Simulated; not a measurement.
**MoH4 (quintet): wB97M-V, B2PLYP, RPA-PBE over vertical spin and charge gaps and displaced geometries, def2-SVP**

How well do these functionals follow the top wave-function level for MoH4 (quintet) over vertical spin and charge gaps and displaced geometries?

Program: an electronic-structure code, Gaussian basis. Level of theory: def2-SVP, all electrons in the functionals, frozen cores in the correlation of double hybrids and RPA. These are calculated values, not measurements.

To be run: wB97M-V, B2PLYP, RPA-PBE, at charge 0, quintet; charge 0, triplet; charge 0, septet; charge 1, quartet; charge 1, sextet; displaced geometry v1; displaced geometry v2.

25 further runs of the same task are left out: 14 that didn't finish, 11 set aside as unsound or not needed.

### Step 1. The system

The geometry is a PBE0/def2-TZVP stationary point (not a proven minimum). No spin-orbit coupling is included. Elements past krypton take def2 core potentials.

5 atoms, charge 0, spin multiplicity 5.

Atoms are counted from 1 here; the program's logs count them from 0.

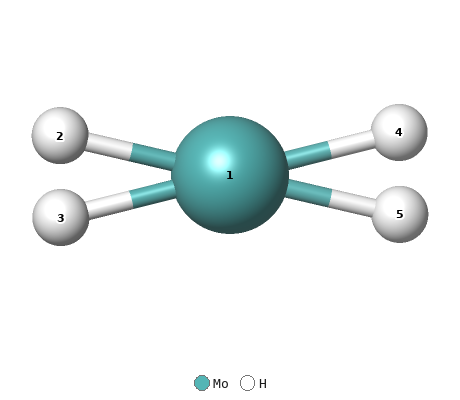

The geometry (molybdenum teal, hydrogen white); atoms are numbered from 1 in the order of the file.

Coordinates:

```xyz
5
charge 0, multiplicity 5
Mo    0.0000    0.0000    0.0000
H     0.0000    0.4311    1.7957
H     0.0000   -0.4311    1.7957
H     0.0000    0.4311   -1.7957
H     0.0000   -0.4311   -1.7957
```

No dispersion term is added; wB97M-V holds VV10 nonlocal correlation.

The geometry shown and the zero of energy belong to the point charge 0, quintet. The yardstick, UCCSD(T), and other wave-function levels (R restricted, U unrestricted, valence and pair active spaces) come from earlier runs.

### Step 2. wB97M-V, charge 0, quintet

in.yaml

```yaml
crystal:
  periodic: [false, false, false]
  atoms:
    - {symbol: Mo, position_ang: [0.000000, 0.000000, 0.000000]}
    - {symbol: H, position_ang: [0.000000, 0.431079, 1.795720]}
    - {symbol: H, position_ang: [0.000000, -0.431079, 1.795720]}
    - {symbol: H, position_ang: [0.000000, 0.431079, -1.795720]}
    - {symbol: H, position_ang: [0.000000, -0.431079, -1.795720]}
basis:
  gaussian: {orbitals: def2-SVP}
magnetization: {spin_polarized: true, initial_magnetization: 4}
hamiltonian: {xc: {name: wB97M-V}}
output: {forces: true, orbitals: {seedname: orbitals}}
```

Started as:

```console
$ dft run in.yaml --threads 1 --pin off --events-out ev --progress --plain --max-ram 2393MiB
```

What it wrote, cut to the lines that bear on the results:

```text
Functional definition: wB97M-V
  name "wB97M-V"
  cite "Mardirossian & Head-Gordon, J. Chem. Phys. 144, 214110 (2016) doi:10.1063/1.4952647"
  cite "Becke, J. Chem. Phys. 107, 8554 (1997) doi:10.1063/1.475007"
  cite "Vydrov & Van Voorhis, J. Chem. Phys. 133, 244103 (2010) doi:10.1063/1.3521275"
  # Of w^i u^j: cxij and so on, Table III.
[...]
  gx(w, u) = 1 - cx + cx01*u + cx10*w
  gss(w, u) = css00 + css04*u^4 + css10*w + css20*w^2 + css43*w^4*u^3
  gos(w, u) = cos00 + cos10*w + (cos20 + cos21*u)*w^2 + (cos60 + cos61*u)*w^6
[...]
      + integral(e_c_pw_mod_opposite_spin*gos(b97_w_opposite, b97_u_opposite)) + vv10(b, c)
535 factors; integrals over basis functions are off by at most 1.3e-3 eV
160 factors; integrals over basis functions are off by at most 4.3e-5 eV
[...]
mean field -1913.04980665 eV, -70.3032836826 hartree, gradient 2.9e-5 eV, S^2 6.013028; 4 other end points of the search recorded, 0 dependent functions left out
[...]
reference -1913.04986474 eV, -70.3032858176 hartree; 11, 7 occupied and 40, 44 virtual orbitals, 535 factors
Total energy: -1913.04986474 eV, -70.3032858176 hartree
Atom 0 at     0.000000     0.000000     0.000000 Å, force    -0.000000    -0.000000     0.000000 eV/Å
Atom 1 at     0.000000     0.431079     1.795720 Å, force     0.000000     0.049181     0.073142 eV/Å
Atom 2 at     0.000000    -0.431079     1.795720 Å, force     0.000000    -0.049181     0.073142 eV/Å
Atom 3 at     0.000000     0.431079    -1.795720 Å, force     0.000000     0.049181    -0.073142 eV/Å
Atom 4 at     0.000000    -0.431079    -1.795720 Å, force     0.000000    -0.049181    -0.073142 eV/Å
Dipole moment:    -0.000000    -0.000000     0.000000 e Å
```

Wall time 21 s (1 thread of Intel Xeon at 2.50GHz, shared host); peak memory 0.26 GiB.

From the report: ⟨S²⟩ of the determinant 6.013 (pure quintet: 6.00).

### Step 3. wB97M-V, charge 0, triplet

in.yaml: that of step 2 with these lines changed.

```diff
@@ -10,4 +10,4 @@
   gaussian: {orbitals: def2-SVP}
-magnetization: {spin_polarized: true, initial_magnetization: 4}
+magnetization: {spin_polarized: true, initial_magnetization: 2}
 hamiltonian: {xc: {name: wB97M-V}}
-output: {forces: true, orbitals: {seedname: orbitals}}
+output: {orbitals: {seedname: orbitals}}
```

The command is unchanged.

What it wrote, cut to the lines that bear on the results:

```text
Functional definition: wB97M-V
  name "wB97M-V"
  cite "Mardirossian & Head-Gordon, J. Chem. Phys. 144, 214110 (2016) doi:10.1063/1.4952647"
  cite "Becke, J. Chem. Phys. 107, 8554 (1997) doi:10.1063/1.475007"
  cite "Vydrov & Van Voorhis, J. Chem. Phys. 133, 244103 (2010) doi:10.1063/1.3521275"
  # Of w^i u^j: cxij and so on, Table III.
[...]
  gx(w, u) = 1 - cx + cx01*u + cx10*w
  gss(w, u) = css00 + css04*u^4 + css10*w + css20*w^2 + css43*w^4*u^3
  gos(w, u) = cos00 + cos10*w + (cos20 + cos21*u)*w^2 + (cos60 + cos61*u)*w^6
[...]
      + integral(e_c_pw_mod_opposite_spin*gos(b97_w_opposite, b97_u_opposite)) + vv10(b, c)
553 factors; their error is unknown
160 factors; integrals over basis functions are off by at most 4.3e-5 eV
[...]
mean field -1912.36582121 eV, -70.2781476812 hartree, gradient 5.5e-6 eV, S^2 2.841340; 9 other end points of the search recorded, 0 dependent functions left out
reference -1912.36587790 eV, -70.2781497647 hartree; 10, 8 occupied and 41, 43 virtual orbitals, 553 factors
Total energy: -1912.36587790 eV, -70.2781497647 hartree
```

Run time: 2.2 min. Hardware: 1 thread of Intel Xeon at 2.50GHz, shared host; peak memory 0.27 GiB.

From the report: ⟨S²⟩ of the determinant 2.841 (pure triplet: 2.00). The determinant is far from a pure spin state, so its energy mixes those of several spin states (harmless only where they are near-degenerate, as at dissociation).

From charge 0, quintet: +0.684 eV.

### Step 4. wB97M-V, charge 0, septet

in.yaml: that of step 3 with these lines changed.

```diff
@@ -10,3 +10,3 @@
   gaussian: {orbitals: def2-SVP}
-magnetization: {spin_polarized: true, initial_magnetization: 2}
+magnetization: {spin_polarized: true, initial_magnetization: 6}
 hamiltonian: {xc: {name: wB97M-V}}
```

The command is unchanged.

What it wrote, cut to the lines that bear on the results:

```text
Functional definition: wB97M-V
  name "wB97M-V"
  cite "Mardirossian & Head-Gordon, J. Chem. Phys. 144, 214110 (2016) doi:10.1063/1.4952647"
  cite "Becke, J. Chem. Phys. 107, 8554 (1997) doi:10.1063/1.475007"
  cite "Vydrov & Van Voorhis, J. Chem. Phys. 133, 244103 (2010) doi:10.1063/1.3521275"
  # Of w^i u^j: cxij and so on, Table III.
[...]
  gx(w, u) = 1 - cx + cx01*u + cx10*w
  gss(w, u) = css00 + css04*u^4 + css10*w + css20*w^2 + css43*w^4*u^3
  gos(w, u) = cos00 + cos10*w + (cos20 + cos21*u)*w^2 + (cos60 + cos61*u)*w^6
[...]
      + integral(e_c_pw_mod_opposite_spin*gos(b97_w_opposite, b97_u_opposite)) + vv10(b, c)
553 factors; their error is unknown
160 factors; integrals over basis functions are off by at most 4.3e-5 eV
[...]
mean field -1911.99227562 eV, -70.2644201340 hartree, gradient 4.6e-5 eV, S^2 12.004726; 1 other end points of the search recorded, 0 dependent functions left out
reference -1911.99232481 eV, -70.2644219416 hartree; 12, 6 occupied and 39, 45 virtual orbitals, 553 factors
Total energy: -1911.99232481 eV, -70.2644219416 hartree
```

Run time: 13 s. Hardware: 1 thread of Intel Xeon at 2.50GHz, shared host; peak memory 0.25 GiB.

From the report: ⟨S²⟩ of the determinant 12.005 (pure septet: 12.00).

From charge 0, quintet: +1.058 eV.

### Step 5. wB97M-V, charge 1, quartet

in.yaml: that of step 4 with these lines changed.

```diff
@@ -10,3 +10,4 @@
   gaussian: {orbitals: def2-SVP}
-magnetization: {spin_polarized: true, initial_magnetization: 6}
+total_charge: 1
+magnetization: {spin_polarized: true, initial_magnetization: 3}
 hamiltonian: {xc: {name: wB97M-V}}
```

Same command.

What it wrote, cut to the lines that bear on the results:

```text
Functional definition: wB97M-V
  name "wB97M-V"
  cite "Mardirossian & Head-Gordon, J. Chem. Phys. 144, 214110 (2016) doi:10.1063/1.4952647"
  cite "Becke, J. Chem. Phys. 107, 8554 (1997) doi:10.1063/1.475007"
  cite "Vydrov & Van Voorhis, J. Chem. Phys. 133, 244103 (2010) doi:10.1063/1.3521275"
  # Of w^i u^j: cxij and so on, Table III.
[...]
  gx(w, u) = 1 - cx + cx01*u + cx10*w
  gss(w, u) = css00 + css04*u^4 + css10*w + css20*w^2 + css43*w^4*u^3
  gos(w, u) = cos00 + cos10*w + (cos20 + cos21*u)*w^2 + (cos60 + cos61*u)*w^6
[...]
      + integral(e_c_pw_mod_opposite_spin*gos(b97_w_opposite, b97_u_opposite)) + vv10(b, c)
553 factors; their error is unknown
160 factors; integrals over basis functions are off by at most 4.3e-5 eV
[...]
mean field -1906.18813949 eV, -70.0511220657 hartree, gradient 2.6e-6 eV, S^2 3.756594; 6 other end points of the search recorded, 0 dependent functions left out
reference -1906.18817508 eV, -70.0511233735 hartree; 10, 7 occupied and 41, 44 virtual orbitals, 553 factors
Total energy: -1906.18817508 eV, -70.0511233735 hartree
```

Wall time 61 s (1 thread of Intel Xeon at 2.50GHz, shared host); peak memory 0.27 GiB.

From the report: ⟨S²⟩ of the determinant 3.757 (pure quartet: 3.75).

From charge 0, quintet: +6.862 eV.

### Step 6. wB97M-V, charge 1, sextet

in.yaml: that of step 5 with these lines changed.

```diff
@@ -11,3 +11,3 @@
 total_charge: 1
-magnetization: {spin_polarized: true, initial_magnetization: 3}
+magnetization: {spin_polarized: true, initial_magnetization: 5}
 hamiltonian: {xc: {name: wB97M-V}}
```

The command is unchanged.

What it wrote, cut to the lines that bear on the results:

```text
Functional definition: wB97M-V
  name "wB97M-V"
  cite "Mardirossian & Head-Gordon, J. Chem. Phys. 144, 214110 (2016) doi:10.1063/1.4952647"
  cite "Becke, J. Chem. Phys. 107, 8554 (1997) doi:10.1063/1.475007"
  cite "Vydrov & Van Voorhis, J. Chem. Phys. 133, 244103 (2010) doi:10.1063/1.3521275"
  # Of w^i u^j: cxij and so on, Table III.
[...]
  gx(w, u) = 1 - cx + cx01*u + cx10*w
  gss(w, u) = css00 + css04*u^4 + css10*w + css20*w^2 + css43*w^4*u^3
  gos(w, u) = cos00 + cos10*w + (cos20 + cos21*u)*w^2 + (cos60 + cos61*u)*w^6
[...]
      + integral(e_c_pw_mod_opposite_spin*gos(b97_w_opposite, b97_u_opposite)) + vv10(b, c)
553 factors; their error is unknown
160 factors; integrals over basis functions are off by at most 4.3e-5 eV
[...]
mean field -1906.40063813 eV, -70.0589312466 hartree, gradient 3.0e-5 eV, S^2 8.753367; 0 other end points of the search recorded, 0 dependent functions left out
reference -1906.40068589 eV, -70.0589330018 hartree; 11, 6 occupied and 40, 45 virtual orbitals, 553 factors
Total energy: -1906.40068589 eV, -70.0589330018 hartree
```

It took 11 s on 1 thread of Intel Xeon at 2.50GHz, shared host; peak memory 0.26 GiB.

From the report: ⟨S²⟩ of the determinant 8.753 (pure sextet: 8.75).

From charge 0, quintet: +6.649 eV.

### Step 7. wB97M-V, displaced geometry v1

in.yaml

```yaml
crystal:
  periodic: [false, false, false]
  atoms:
    - {symbol: Mo, position_ang: [0.001083, -0.000039, 0.001657]}
    - {symbol: H, position_ang: [0.000249, 0.414897, 1.786224]}
    - {symbol: H, position_ang: [0.048213, -0.387951, 1.743611]}
    - {symbol: H, position_ang: [-0.054563, 0.411393, -1.818027]}
    - {symbol: H, position_ang: [-0.096948, -0.434586, -1.869516]}
basis:
  gaussian: {orbitals: def2-SVP}
magnetization: {spin_polarized: true, initial_magnetization: 4}
hamiltonian: {xc: {name: wB97M-V}}
output: {forces: true, orbitals: {seedname: orbitals}}
```

The command is unchanged.

What it wrote, cut to the lines that bear on the results:

```text
Functional definition: wB97M-V
  name "wB97M-V"
  cite "Mardirossian & Head-Gordon, J. Chem. Phys. 144, 214110 (2016) doi:10.1063/1.4952647"
  cite "Becke, J. Chem. Phys. 107, 8554 (1997) doi:10.1063/1.475007"
  cite "Vydrov & Van Voorhis, J. Chem. Phys. 133, 244103 (2010) doi:10.1063/1.3521275"
  # Of w^i u^j: cxij and so on, Table III.
[...]
  gx(w, u) = 1 - cx + cx01*u + cx10*w
  gss(w, u) = css00 + css04*u^4 + css10*w + css20*w^2 + css43*w^4*u^3
  gos(w, u) = cos00 + cos10*w + (cos20 + cos21*u)*w^2 + (cos60 + cos61*u)*w^6
[...]
      + integral(e_c_pw_mod_opposite_spin*gos(b97_w_opposite, b97_u_opposite)) + vv10(b, c)
536 factors; integrals over basis functions are off by at most 1.3e-3 eV
160 factors; integrals over basis functions are off by at most 4.3e-5 eV
[...]
mean field -1912.98275440 eV, -70.3008195578 hartree, gradient 5.6e-6 eV, S^2 6.012735; 6 other end points of the search recorded, 0 dependent functions left out
[...]
reference -1912.98281215 eV, -70.3008216802 hartree; 11, 7 occupied and 40, 44 virtual orbitals, 536 factors
Total energy: -1912.98281215 eV, -70.3008216802 hartree
Atom 0 at     0.001083    -0.000039     0.001657 Å, force    -0.075664    -0.000996    -0.863513 eV/Å
Atom 1 at     0.000249     0.414897     1.786224 Å, force    -0.046511     1.303835     0.149560 eV/Å
Atom 2 at     0.048213    -0.387951     1.743611 Å, force     0.085559    -1.406231     0.493569 eV/Å
Atom 3 at    -0.054563     0.411393    -1.818027 Å, force    -0.004907     0.116743    -0.100583 eV/Å
Atom 4 at    -0.096948    -0.434586    -1.869516 Å, force     0.041523    -0.013351     0.320967 eV/Å
Dipole moment:     0.001118    -0.001025    -0.021799 e Å
```

Wall time 35 s (1 thread of Intel Xeon at 2.50GHz, shared host); peak memory 0.25 GiB.

From the report: ⟨S²⟩ of the determinant 6.013 (pure quintet: 6.00).

From charge 0, quintet: +0.067 eV.

### Step 8. wB97M-V, displaced geometry v2

in.yaml

```yaml
crystal:
  periodic: [false, false, false]
  atoms:
    - {symbol: Mo, position_ang: [0.003695, 0.001950, 0.000450]}
    - {symbol: H, position_ang: [-0.161179, 0.441403, 1.807764]}
    - {symbol: H, position_ang: [-0.084559, -0.453179, 1.799583]}
    - {symbol: H, position_ang: [-0.001450, 0.353710, -1.773643]}
    - {symbol: H, position_ang: [-0.104509, -0.527581, -1.876526]}
basis:
  gaussian: {orbitals: def2-SVP}
magnetization: {spin_polarized: true, initial_magnetization: 4}
hamiltonian: {xc: {name: wB97M-V}}
output: {forces: true, orbitals: {seedname: orbitals}}
```

The command is unchanged.

What it wrote, cut to the lines that bear on the results:

```text
Functional definition: wB97M-V
  name "wB97M-V"
  cite "Mardirossian & Head-Gordon, J. Chem. Phys. 144, 214110 (2016) doi:10.1063/1.4952647"
  cite "Becke, J. Chem. Phys. 107, 8554 (1997) doi:10.1063/1.475007"
  cite "Vydrov & Van Voorhis, J. Chem. Phys. 133, 244103 (2010) doi:10.1063/1.3521275"
  # Of w^i u^j: cxij and so on, Table III.
[...]
  gx(w, u) = 1 - cx + cx01*u + cx10*w
  gss(w, u) = css00 + css04*u^4 + css10*w + css20*w^2 + css43*w^4*u^3
  gos(w, u) = cos00 + cos10*w + (cos20 + cos21*u)*w^2 + (cos60 + cos61*u)*w^6
[...]
      + integral(e_c_pw_mod_opposite_spin*gos(b97_w_opposite, b97_u_opposite)) + vv10(b, c)
535 factors; integrals over basis functions are off by at most 1.4e-3 eV
160 factors; integrals over basis functions are off by at most 4.2e-5 eV
[...]
mean field -1912.97019268 eV, -70.3003579233 hartree, gradient 8.2e-6 eV, S^2 6.014215; 6 other end points of the search recorded, 0 dependent functions left out
[...]
reference -1912.97025110 eV, -70.3003600700 hartree; 11, 7 occupied and 40, 44 virtual orbitals, 535 factors
Total energy: -1912.97025110 eV, -70.3003600700 hartree
Atom 0 at     0.003695     0.001950     0.000450 Å, force    -0.199055    -0.590337     0.073594 eV/Å
Atom 1 at    -0.161179     0.441403     1.807764 Å, force     0.088873    -0.348223    -0.043551 eV/Å
Atom 2 at    -0.084559    -0.453179     1.799583 Å, force    -0.002155     0.498468    -0.117501 eV/Å
Atom 3 at    -0.001450     0.353710    -1.773643 Å, force    -0.049797    -0.282713    -0.653240 eV/Å
Atom 4 at    -0.104509    -0.527581    -1.876526 Å, force     0.162134     0.722805     0.740699 eV/Å
Dipole moment:     0.010090     0.020709    -0.025488 e Å
```

It took 36 s on 1 thread of Intel Xeon at 2.50GHz, shared host; peak memory 0.25 GiB.

From the report: ⟨S²⟩ of the determinant 6.014 (pure quintet: 6.00).

From charge 0, quintet: +0.080 eV.

### Step 9. B2PLYP, charge 0, quintet

in.yaml

```yaml
crystal:
  periodic: [false, false, false]
  atoms:
    - {symbol: Mo, position_ang: [0.000000, 0.000000, 0.000000]}
    - {symbol: H, position_ang: [0.000000, 0.431079, 1.795720]}
    - {symbol: H, position_ang: [0.000000, -0.431079, 1.795720]}
    - {symbol: H, position_ang: [0.000000, 0.431079, -1.795720]}
    - {symbol: H, position_ang: [0.000000, -0.431079, -1.795720]}
basis:
  gaussian: {orbitals: def2-SVP}
magnetization: {spin_polarized: true, initial_magnetization: 4}
hamiltonian: {xc: {name: B2PLYP}}
correlation: {electrons: outside_noble_gas}
```

The command is unchanged.

What it wrote, cut to the lines that bear on the results:

```text
Functional definition: B2PLYP
  name "B2PLYP"
  cite "Grimme, J. Chem. Phys. 124, 034108 (2006) doi:10.1063/1.2148954"
  cite "Becke, Phys. Rev. A 38, 3098 (1988) doi:10.1103/PhysRevA.38.3098"
  cite "Lee, Yang & Parr, Phys. Rev. B 37, 785 (1988) doi:10.1103/PhysRevB.37.785"
[...]
535 factors; integrals over basis functions are off by at most 1.3e-3 eV
[...]
mean field -1909.24400250 eV, -70.1634229599 hartree, gradient 4.1e-6 eV, S^2 6.019944; 4 other end points of the search recorded, 0 dependent functions left out
4 core orbitals not correlated: weight in the atoms' cores, before any rotation towards them, 0.998 or more for the frozen orbitals, at most 0.002 for the correlated occupied ones
reference -1909.24415515 eV, -70.1634285697 hartree; 7, 3 occupied and 40, 44 virtual orbitals, 535 factors
second order -5.66751831 eV of doubles, -0.00000000 eV of singles
Total energy: -1910.77438510 eV, -70.2196634828 hartree
```

Run time: 8 s. Hardware: 1 thread of Intel Xeon at 2.50GHz, shared host.

From the report: ⟨S²⟩ of the determinant 6.020 (pure quintet: 6.00).

### Step 10. B2PLYP, charge 0, triplet

in.yaml: that of step 9 with these lines changed.

```diff
@@ -10,3 +10,3 @@
   gaussian: {orbitals: def2-SVP}
-magnetization: {spin_polarized: true, initial_magnetization: 4}
+magnetization: {spin_polarized: true, initial_magnetization: 2}
 hamiltonian: {xc: {name: B2PLYP}}
```

Same command.

What it wrote, cut to the lines that bear on the results:

```text
Functional definition: B2PLYP
  name "B2PLYP"
  cite "Grimme, J. Chem. Phys. 124, 034108 (2006) doi:10.1063/1.2148954"
  cite "Becke, Phys. Rev. A 38, 3098 (1988) doi:10.1103/PhysRevA.38.3098"
  cite "Lee, Yang & Parr, Phys. Rev. B 37, 785 (1988) doi:10.1103/PhysRevB.37.785"
[...]
535 factors; integrals over basis functions are off by at most 1.3e-3 eV
[...]
mean field -1908.38058803 eV, -70.1316930632 hartree, gradient 2.2e-6 eV, S^2 2.931119; 15 other end points of the search recorded, 0 dependent functions left out
4 core orbitals not correlated: weight in the atoms' cores, before any rotation towards them, 0.998 or more for the frozen orbitals, at most 0.001 for the correlated occupied ones
reference -1908.38073553 eV, -70.1316984837 hartree; 6, 4 occupied and 41, 43 virtual orbitals, 535 factors
second order -6.07242288 eV of doubles, -0.00000000 eV of singles
Total energy: -1910.02028970 eV, -70.1919509884 hartree
```

It took 91 s on 1 thread of Intel Xeon at 2.50GHz, shared host.

From the report: ⟨S²⟩ of the determinant 2.931 (pure triplet: 2.00). The determinant is far from a pure spin state, so its energy mixes those of several spin states (harmless only where they are near-degenerate, as at dissociation).

From charge 0, quintet: +0.754 eV.

### Step 11. B2PLYP, charge 0, septet

in.yaml: that of step 10 with these lines changed.

```diff
@@ -10,3 +10,3 @@
   gaussian: {orbitals: def2-SVP}
-magnetization: {spin_polarized: true, initial_magnetization: 2}
+magnetization: {spin_polarized: true, initial_magnetization: 6}
 hamiltonian: {xc: {name: B2PLYP}}
```

Same command.

What it wrote, cut to the lines that bear on the results:

```text
Functional definition: B2PLYP
  name "B2PLYP"
  cite "Grimme, J. Chem. Phys. 124, 034108 (2006) doi:10.1063/1.2148954"
  cite "Becke, Phys. Rev. A 38, 3098 (1988) doi:10.1103/PhysRevA.38.3098"
  cite "Lee, Yang & Parr, Phys. Rev. B 37, 785 (1988) doi:10.1103/PhysRevB.37.785"
[...]
535 factors; integrals over basis functions are off by at most 1.3e-3 eV
[...]
mean field -1908.35718298 eV, -70.1308329435 hartree, gradient 2.1e-6 eV, S^2 12.005915; 2 other end points of the search recorded, 0 dependent functions left out
4 core orbitals not correlated: weight in the atoms' cores, before any rotation towards them, 0.998 or more for the frozen orbitals, at most 0.001 for the correlated occupied ones
reference -1908.35732870 eV, -70.1308382986 hartree; 8, 2 occupied and 39, 45 virtual orbitals, 535 factors
second order -4.28097499 eV of doubles, -0.00000000 eV of singles
Total energy: -1909.51319195 eV, -70.1733154895 hartree
```

Run time: 7 s. Hardware: 1 thread of Intel Xeon at 2.50GHz, shared host.

From the report: ⟨S²⟩ of the determinant 12.006 (pure septet: 12.00).

From charge 0, quintet: +1.261 eV.

### Step 12. B2PLYP, charge 1, quartet

in.yaml: that of step 11 with these lines changed.

```diff
@@ -10,3 +10,4 @@
   gaussian: {orbitals: def2-SVP}
-magnetization: {spin_polarized: true, initial_magnetization: 6}
+total_charge: 1
+magnetization: {spin_polarized: true, initial_magnetization: 3}
 hamiltonian: {xc: {name: B2PLYP}}
```

Same command.

What it wrote, cut to the lines that bear on the results:

```text
Functional definition: B2PLYP
  name "B2PLYP"
  cite "Grimme, J. Chem. Phys. 124, 034108 (2006) doi:10.1063/1.2148954"
  cite "Becke, Phys. Rev. A 38, 3098 (1988) doi:10.1103/PhysRevA.38.3098"
  cite "Lee, Yang & Parr, Phys. Rev. B 37, 785 (1988) doi:10.1103/PhysRevB.37.785"
[...]
535 factors; integrals over basis functions are off by at most 1.3e-3 eV
[...]
mean field -1902.57952626 eV, -69.9185079753 hartree, gradient 4.3e-6 eV, S^2 3.760348; 6 other end points of the search recorded, 0 dependent functions left out
4 core orbitals not correlated: weight in the atoms' cores, before any rotation towards them, 0.998 or more for the frozen orbitals, at most 0.001 for the correlated occupied ones
reference -1902.57964280 eV, -69.9185122582 hartree; 6, 3 occupied and 41, 44 virtual orbitals, 535 factors
second order -4.46249952 eV of doubles, -0.00000000 eV of singles
Total energy: -1903.78451767 eV, -69.9627905930 hartree
```

Run time: 16 s. Hardware: 1 thread of Intel Xeon at 2.50GHz, shared host.

From the report: ⟨S²⟩ of the determinant 3.760 (pure quartet: 3.75).

From charge 0, quintet: +6.990 eV.

(Part 1 of 2 ends here.)
